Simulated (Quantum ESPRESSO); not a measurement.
# Simulated XPS, UPS and emission spectra of TiCo, part 12 of 15

What would valence photoemission of TiCo look like, and what sets its shape?

Quantum ESPRESSO 7.5; DFT, PBEsol, plane waves, ultrasoft GBRV pseudopotentials, scalar-relativistic (the session's first sound run).

So far. Step 6 (With LDA: self-consistent run): The run ends at a pressure of -15.46 GPa. Step 9 (With LDA: bands): Of the bands kept, 4 cross the Fermi level on this path, both spins counted.

**13. Antiparallel moments: bands**

The bands are solved at chosen points on the fixed potential.

Contents of bands.in:

```
&control
  calculation = 'bands'
  prefix = 'pes'
  outdir = './tmp'
  pseudo_dir = './pp'
  verbosity = 'high'
/
&system
  ibrav = 0
  nat = 2
  ntyp = 2
  ecutwfc = 40.0
  ecutrho = 200.0
  occupations = 'smearing'
  nbnd = 24
  smearing = 'fd'
  degauss = 0.00367
  nspin = 2
  starting_magnetization(1) = 0.118
  starting_magnetization(2) = -0.083
/
&electrons
  conv_thr = 1.2e-08
  mixing_beta = 0.3
  electron_maxstep = 120
  diago_full_acc = .true.
/
ATOMIC_SPECIES
Co 58.9332 co_pbesol_v1.2.uspp.F.UPF
Ti 47.8670 ti_pbesol_v1.4.uspp.F.UPF
CELL_PARAMETERS angstrom
 2.986110990 0.000000000 0.000000000
 0.000000000 2.986110990 0.000000000
 0.000000000 0.000000000 2.986110990
ATOMIC_POSITIONS crystal
Co 0.500000000 0.500000000 0.500000000
Ti 0.000000000 0.000000000 0.000000000
K_POINTS crystal
92
 0.00000000 0.00000000 0.00000000 1
 0.00000000 0.03333333 0.00000000 1
 0.00000000 0.06666667 0.00000000 1
 0.00000000 0.10000000 0.00000000 1
 0.00000000 0.13333333 0.00000000 1
 0.00000000 0.16666667 0.00000000 1
 ! [... 84 more points ...]
 0.50000000 0.50000000 0.03333333 1
 0.50000000 0.50000000 0.00000000 1
```

The run is started by

```bash
> OMP_NUM_THREADS=1 mpirun -n 4 pw.x -nk 4 -in bands.in > bands.out
```

What it wrote:

```text
[banner, memory and clock lines left out]
Program PWSCF v.7.5 starts

          URL

     Atomic positions and unit cell read from directory:
     ./tmp/pes.save/

     Message from routine setup:
     using ibrav=0 with symmetry is DISCOURAGED, use correct ibrav instead

     G-vector sticks info

     bravais-lattice index     =            0
     lattice parameter (alat)  =       5.6429  a.u.
     unit-cell volume          =     179.6861 (a.u.)^3
     number of atoms/cell      =            2
     number of atomic types    =            2
     number of electrons       =        29.00
     number of Kohn-Sham states=           24
     kinetic-energy cutoff     =      40.0000  Ry
     charge density cutoff     =     200.0000  Ry
     Exchange-correlation= SLA  PW   PSX  PSC
                           (   1   4  10   8   0   0   0)

     celldm(1)=   5.642932  celldm(2)=   0.000000  celldm(3)=   0.000000
     celldm(4)=   0.000000  celldm(5)=   0.000000  celldm(6)=   0.000000

     crystal axes: (cart. coord. in units of alat)
               a(1) = (   1.000000   0.000000   0.000000 )
               a(2) = (   0.000000   1.000000   0.000000 )
               a(3) = (   0.000000   0.000000   1.000000 )

     reciprocal axes: (cart. coord. in units 2 pi/alat)
               b(1) = (  1.000000  0.000000  0.000000 )
               b(2) = (  0.000000  1.000000  0.000000 )
               b(3) = (  0.000000  0.000000  1.000000 )

     PseudoPot. # 1 for Co read from file:
     ./pp/co_pbesol_v1.2.uspp.F.UPF
     Pseudo is Ultrasoft + core correction, Zval = 17.0
     Generated by new atomic code, or converted to UPF format
     Using radial grid of  863 points,  6 beta functions with:
                l(1) =   0
                l(2) =   0
                l(3) =   1
                l(4) =   1
                l(5) =   2
                l(6) =   2
     Q(r) pseudized with  8 coefficients,  rinner =    1.200   1.200   1.200
                                                       1.200   1.200

     PseudoPot. # 2 for Ti read from file:
     ./pp/ti_pbesol_v1.4.uspp.F.UPF
     Pseudo is Ultrasoft + core correction, Zval = 12.0
     Generated by new atomic code, or converted to UPF format
     Using radial grid of  851 points,  6 beta functions with:
                l(1) =   0
                l(2) =   0
                l(3) =   1
                l(4) =   1
                l(5) =   2
                l(6) =   2
     Q(r) pseudized with  6 coefficients,  rinner =    1.000   1.000   1.000
                                                       1.000   1.000

     atomic species   valence    mass     pseudopotential
     Co               17.00    58.93320     Co( 1.00)
     Ti               12.00    47.86700     Ti( 1.00)

     Starting magnetic structure
     atomic species   magnetization
     Co              0.118
     Ti             -0.083

     48 Sym. Ops., with inversion, found

                                    s                        frac. trans.

      isym =  1     identity

 cryst.   s( 1) = (     1          0          0      )
                  (     0          1          0      )
                  (     0          0          1      )

 cart.    s( 1) = (  1.0000000  0.0000000  0.0000000 )
                  (  0.0000000  1.0000000  0.0000000 )
                  (  0.0000000  0.0000000  1.0000000 )

      isym =  2     180 deg rotation - cart. axis [0,0,1]

 cryst.   s( 2) = (    -1          0          0      )
                  (     0         -1          0      )
                  (     0          0          1      )

 cart.    s( 2) = ( -1.0000000  0.0000000  0.0000000 )
                  (  0.0000000 -1.0000000  0.0000000 )
                  (  0.0000000  0.0000000  1.0000000 )

      isym =  3     180 deg rotation - cart. axis [0,1,0]

 cryst.   s( 3) = (    -1          0          0      )
                  (     0          1          0      )
                  (     0          0         -1      )

 cart.    s( 3) = ( -1.0000000  0.0000000  0.0000000 )
                  (  0.0000000  1.0000000  0.0000000 )
                  (  0.0000000  0.0000000 -1.0000000 )

      isym =  4     180 deg rotation - cart. axis [1,0,0]

 cryst.   s( 4) = (     1          0          0      )
                  (     0         -1          0      )
                  (     0          0         -1      )

 cart.    s( 4) = (  1.0000000  0.0000000  0.0000000 )
                  (  0.0000000 -1.0000000  0.0000000 )
                  (  0.0000000  0.0000000 -1.0000000 )

      isym =  5     180 deg rotation - cart. axis [1,1,0]

 cryst.   s( 5) = (     0          1          0      )
[...]
cart.    s( 5) = (  0.0000000  1.0000000  0.0000000 )
[...]
isym =  6     180 deg rotation - cart. axis [1,-1,0]

 cryst.   s( 6) = (     0         -1          0      )
[...]
cart.    s( 6) = (  0.0000000 -1.0000000  0.0000000 )
[...]
isym =  7      90 deg rotation - cart. axis [0,0,-1]

 cryst.   s( 7) = (     0         -1          0      )
[...]
cart.    s( 7) = (  0.0000000  1.0000000  0.0000000 )
[...]
isym =  8      90 deg rotation - cart. axis [0,0,1]

 cryst.   s( 8) = (     0          1          0      )
[...]
cart.    s( 8) = (  0.0000000 -1.0000000  0.0000000 )
[...]
isym =  9     180 deg rotation - cart. axis [1,0,1]

 cryst.   s( 9) = (     0          0          1      )
[...]
cart.    s( 9) = (  0.0000000  0.0000000  1.0000000 )
[...]
isym = 10     180 deg rotation - cart. axis [-1,0,1]

 cryst.   s(10) = (     0          0         -1      )
[...]
cart.    s(10) = (  0.0000000  0.0000000 -1.0000000 )
[...]
isym = 11      90 deg rotation - cart. axis [0,1,0]

 cryst.   s(11) = (     0          0         -1      )
[...]
cart.    s(11) = (  0.0000000  0.0000000  1.0000000 )
[...]
isym = 12      90 deg rotation - cart. axis [0,-1,0]

 cryst.   s(12) = (     0          0          1      )
[...]
cart.    s(12) = (  0.0000000  0.0000000 -1.0000000 )
[...]
isym = 13     180 deg rotation - cart. axis [0,1,1]

 cryst.   s(13) = (    -1          0          0      )
[...]
cart.    s(13) = ( -1.0000000  0.0000000  0.0000000 )
[...]
isym = 14     180 deg rotation - cart. axis [0,1,-1]

 cryst.   s(14) = (    -1          0          0      )
[...]
cart.    s(14) = ( -1.0000000  0.0000000  0.0000000 )
[...]
k(    6) = (   0.0000000   0.1666667   0.0000000), wk =   0.0108696
        k(    7) = (   0.0000000   0.2000000   0.0000000), wk =   0.0108696
        k(    8) = (   0.0000000   0.2333333   0.0000000), wk =   0.0108696
        k(    9) = (   0.0000000   0.2666667   0.0000000), wk =   0.0108696
        k(   10) = (   0.0000000   0.3000000   0.0000000), wk =   0.0108696
        k(   11) = (   0.0000000   0.3333333   0.0000000), wk =   0.0108696
        k(   12) = (   0.0000000   0.3666667   0.0000000), wk =   0.0108696
        k(   13) = (   0.0000000   0.4000000   0.0000000), wk =   0.0108696
        k(   14) = (   0.0000000   0.4333333   0.0000000), wk =   0.0108696
        k(   15) = (   0.0000000   0.4666667   0.0000000), wk =   0.0108696
        k(   16) = (   0.0000000   0.5000000   0.0000000), wk =   0.0108696
[...]
cryst. coord.
[...]
k(   85) = (   0.5000000   0.5000000   0.2333333), wk =   0.0108696
        k(   86) = (   0.5000000   0.5000000   0.2000000), wk =   0.0108696
        k(   87) = (   0.5000000   0.5000000   0.1666667), wk =   0.0108696
        k(   88) = (   0.5000000   0.5000000   0.1333333), wk =   0.0108696
        k(   89) = (   0.5000000   0.5000000   0.1000000), wk =   0.0108696
        k(   90) = (   0.5000000   0.5000000   0.0666667), wk =   0.0108696
        k(   91) = (   0.5000000   0.5000000   0.0333333), wk =   0.0108696
        k(   92) = (   0.5000000   0.5000000   0.0000000), wk =   0.0108696

     Dense  grid:     8601 G-vectors     FFT dimensions: (  25,  25,  25)

     Smooth grid:     6187 G-vectors     FFT dimensions: (  24,  24,  24)

     Dynamical RAM for                 wfc:       0.28 MB

     Dynamical RAM for     wfc (w. buffer):       0.28 MB

     Dynamical RAM for           str. fact:       0.26 MB

     Dynamical RAM for           local pot:       0.00 MB

     Dynamical RAM for          nlocal pot:       0.42 MB

     Dynamical RAM for                qrad:       2.27 MB

     Dynamical RAM for          rho,v,vnew:       1.50 MB

     Dynamical RAM for           G-vectors:       0.54 MB

     Dynamical RAM for          h,s,v(r/c):       0.11 MB

     Dynamical RAM for          <psi|beta>:       0.01 MB

     Dynamical RAM for                 psi:       0.56 MB

     Dynamical RAM for                hpsi:       0.56 MB

     Dynamical RAM for                spsi:       0.56 MB

     Dynamical RAM for      wfcinit/wfcrot:       0.58 MB

     Dynamical RAM for           addusdens:       6.36 MB

     Check: negative core charge=   -0.000039
     Generating pointlists ...
     new r_m :   0.3572 (alat units)  2.0159 (a.u.) for type    1
     new r_m :   0.3572 (alat units)  2.0159 (a.u.) for type    2

     The potential is recalculated from file :
     ./tmp/pes.save/charge-density

     negative rho (up, down):  9.618E-04 9.389E-04
     Starting wfcs are   23 randomized atomic wfcs +    1 random wfcs

     Band Structure Calculation
     Davidson diagonalization with overlap

     Computing kpt #:     1  of    46 on this pool

     Computing kpt #:     2  of    46 on this pool

     Computing kpt #:     3  of    46 on this pool

     Computing kpt #:     4  of    46 on this pool

     Computing kpt #:     5  of    46 on this pool

     Computing kpt #:     6  of    46 on this pool

     Computing kpt #:     7  of    46 on this pool

     Computing kpt #:     8  of    46 on this pool

     Computing kpt #:     9  of    46 on this pool

     Computing kpt #:    10  of    46 on this pool

     Computing kpt #:    11  of    46 on this pool

     Computing kpt #:    12  of    46 on this pool

     Computing kpt #:    13  of    46 on this pool

     Computing kpt #:    14  of    46 on this pool

     Computing kpt #:    15  of    46 on this pool

     Computing kpt #:    16  of    46 on this pool

[...]
Computing kpt #:    39  of    46 on this pool

     Computing kpt #:    40  of    46 on this pool

     Computing kpt #:    41  of    46 on this pool

     Computing kpt #:    42  of    46 on this pool

     Computing kpt #:    43  of    46 on this pool

     Computing kpt #:    44  of    46 on this pool

     Computing kpt #:    45  of    46 on this pool

     Computing kpt #:    46  of    46 on this pool

     ethr =  4.14E-11,  avg # of iterations = 16.4

     End of band structure calculation

 ------ SPIN UP ------------

          k = 0.0000 0.0000 0.0000 (   751 PWs)   bands (ev):

   -79.0118 -42.4097 -42.4097 -42.4097 -40.4464 -16.6522 -16.6522 -16.6522
     8.6721  12.3036  12.3036  14.5184  14.5184  14.5184  16.9675  16.9675
    19.1319  19.1319  19.1319  25.2497  25.2497  25.2497  31.7598  31.7598

          k = 0.0000 0.0333 0.0000 (   747 PWs)   bands (ev):

   -79.0118 -42.4101 -42.4097 -42.4097 -40.4459 -16.6556 -16.6519 -16.6519
     8.6943  12.3126  12.3136  14.5167  14.5167  14.5220  16.9574  16.9717
    19.1001  19.1001  19.1275  25.1348  25.3036  25.3036  31.7478  31.8391

          k = 0.0000 0.0667 0.0000 (   747 PWs)   bands (ev):

   -79.0117 -42.4111 -42.4096 -42.4096 -40.4445 -16.6657 -16.6512 -16.6512
     8.7606  12.3395  12.3432  14.5116  14.5116  14.5324  16.9274  16.9836
    19.0084  19.0084  19.1143  24.8155  25.4612  25.4612  31.7120  32.0434

          k = 0.0000 0.1000 0.0000 (   759 PWs)   bands (ev):

   -79.0117 -42.4128 -42.4095 -42.4095 -40.4423 -16.6820 -16.6501 -16.6501
     8.8701  12.3838  12.3907  14.5034  14.5034  14.5494  16.8778  17.0011
    18.8669  18.8669  19.0930  24.3501  25.7126  25.7126  31.6529  32.2970

          k = 0.0000 0.1333 0.0000 (   759 PWs)   bands (ev):

   -79.0116 -42.4151 -42.4094 -42.4094 -40.4392 -16.7038 -16.6486 -16.6486
     9.0217  12.4449  12.4537  14.4929  14.4929  14.5724  16.8097  17.0204
    18.6892  18.6892  19.0641  23.7992  26.0445  26.0445  31.5719  32.5289

          k = 0.0000 0.1667 0.0000 (   759 PWs)   bands (ev):

   -79.0114 -42.4179 -42.4092 -42.4092 -40.4356 -16.7300 -16.6467 -16.6467
[...]
k = 0.0000 0.2000 0.0000 (   771 PWs)   bands (ev):

[...]
k = 0.0000 0.2333 0.0000 (   767 PWs)   bands (ev):

[...]
k = 0.0000 0.2667 0.0000 (   767 PWs)   bands (ev):

[...]
k = 0.0000 0.3000 0.0000 (   775 PWs)   bands (ev):

[...]
k = 0.0000 0.3333 0.0000 (   784 PWs)   bands (ev):

[...]
k = 0.0000 0.3667 0.0000 (   784 PWs)   bands (ev):

[...]
k = 0.0000 0.4000 0.0000 (   776 PWs)   bands (ev):

[...]
k = 0.0000 0.4333 0.0000 (   780 PWs)   bands (ev):

[...]
k = 0.0000 0.4667 0.0000 (   780 PWs)   bands (ev):

[...]
k = 0.0000 0.5000 0.0000 (   804 PWs)   bands (ev):

[...]
k = 0.0333 0.0333 0.0333 (   748 PWs)   bands (ev):

[...]
k = 0.0667 0.0667 0.0667 (   757 PWs)   bands (ev):

[...]
k = 0.1000 0.1000 0.1000 (   766 PWs)   bands (ev):

[...]
k = 0.1333 0.1333 0.1333 (   772 PWs)   bands (ev):

[...]
k = 0.1667 0.1667 0.1667 (   772 PWs)   bands (ev):

[...]
17.6589  18.3492  18.3492  24.6041  24.6041  25.6567  33.6832  33.6832

          k = 0.2000 0.2000 0.2000 (   763 PWs)   bands (ev):

   -79.0103 -42.4207 -42.4162 -42.4162 -40.4089 -16.7466 -16.7336 -16.7336
    10.7917  13.1339  13.1339  14.0981  14.0981  14.3466  16.9718  16.9718
    17.7296  18.1140  18.1140  24.4325  24.4325  25.6630  33.0319  33.0319

          k = 0.2333 0.2333 0.2333 (   763 PWs)   bands (ev):

   -79.0099 -42.4223 -42.4181 -42.4181 -40.3999 -16.7692 -16.7572 -16.7572
    11.4238  13.3451  13.3451  13.9692  13.9692  14.0396  16.9518  16.9518
    17.9711  17.9711  18.0410  24.2865  24.2865  25.6179  32.0586  32.0586

          k = 0.2667 0.2667 0.2667 (   763 PWs)   bands (ev):

   -79.0094 -42.4235 -42.4200 -42.4200 -40.3912 -16.7909 -16.7812 -16.7812
[... further rows ...]
```

Run time: 6.3 s. Hardware: 4 MPI ranks of Arm Neoverse V1, shared host.

The electronic bands at the labelled points (eV, zero at the Fermi level; # counts the bands kept):

```
    point  up #7  up #8  up #9  up #10  down #5  down #6  down #7  down #8
        Γ   0.54   0.54   2.71    2.71    -1.24    -1.24     0.98     0.98
        X  -0.72  -0.50   0.67    0.67    -1.31    -0.83    -0.78     0.48
        M   0.56   0.56   1.10    2.48    -0.12     0.20     0.56     0.56
        Γ   0.54   0.54   2.71    2.71    -1.24    -1.24     0.98     0.98
        R  -1.30  -1.30   3.22    3.22    -2.13    -2.13    -0.09    -0.09
        X  -0.72  -0.50   0.67    0.67    -1.31    -0.83    -0.78     0.48
jump to R  -1.30  -1.30   3.22    3.22    -2.13    -2.13    -0.09    -0.09
        M   0.56   0.56   1.10    2.48    -0.12     0.20     0.56     0.56
```

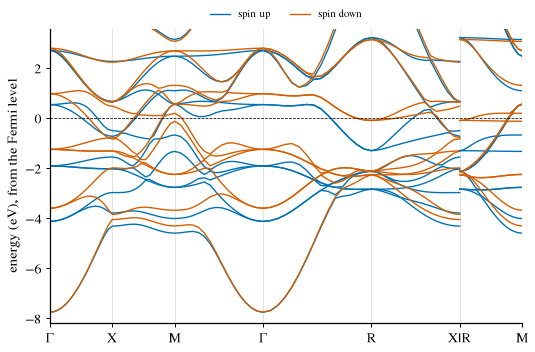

Electronic bands along the path; the two colours are the two spins.

Of the bands kept, 5 cross the Fermi level on this path, both spins counted.

(Part 12 of 15 ends here.)

[Logs are printed without paths, hosts, clocks, repeated set-up lines and the standing remarks that a program may print on its own settings, such as how far it seeks lower states.]

[Hosts, paths, dates, database ids (printed as entryN), source tags and the programs' standing remarks are cut or masked in the printed files.]

[Maps of the electrostatic potential energy from the unnamed code leave out the sawtooth potential of an applied field or a dipole correction, so their vacuum need not be flat; work functions include it.]

[Peak lists hold at most the 14 tallest peaks of each spectrum; further lines can be left out.]
